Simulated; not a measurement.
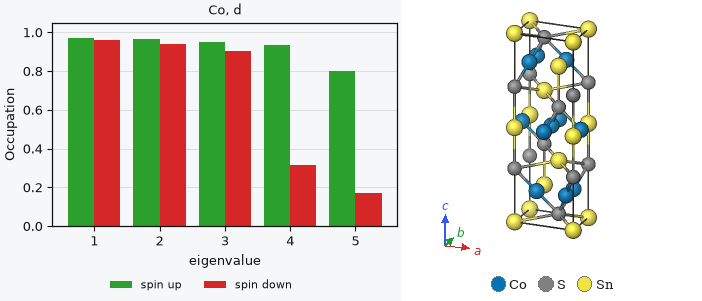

Eigenvalues of the local occupation matrix of the d shell (Löwdin-orthogonalised atomic projectors). The structure is drawn too.

Structure: Co3Sn2S2, space group R-3m (No. 166), 7 atoms in the cell, a database entry, rescaled; a = 5.29 Å, b = 5.29 Å, c = 5.29 Å, α = 59.98°, β = 59.98°, γ = 59.98°.

Level of theory: DFT with r2SCAN, PAW plane waves, Ueff = 3.73 eV on Co d, spin-polarised, 5×5×5 k mesh, 500 eV cutoff, Fermi-Dirac smearing of 0.04 eV.

Q: How many states of the shell are filled, counting eigenvalues over 0.6?

A: Counting eigenvalues over 0.6 as filled, Co has 8 filled d states (d⁸), 5 up and 3 down; the eigenvalues sum to 7.9. The small eigenvalues come from mixing with neighbours' orbitals.

The cell is at 16 GPa in this functional.

Run time: the run behind this (7 atoms in its input) took 2.8 min (wall time) on one thread (processor not recorded). The program was a development build.
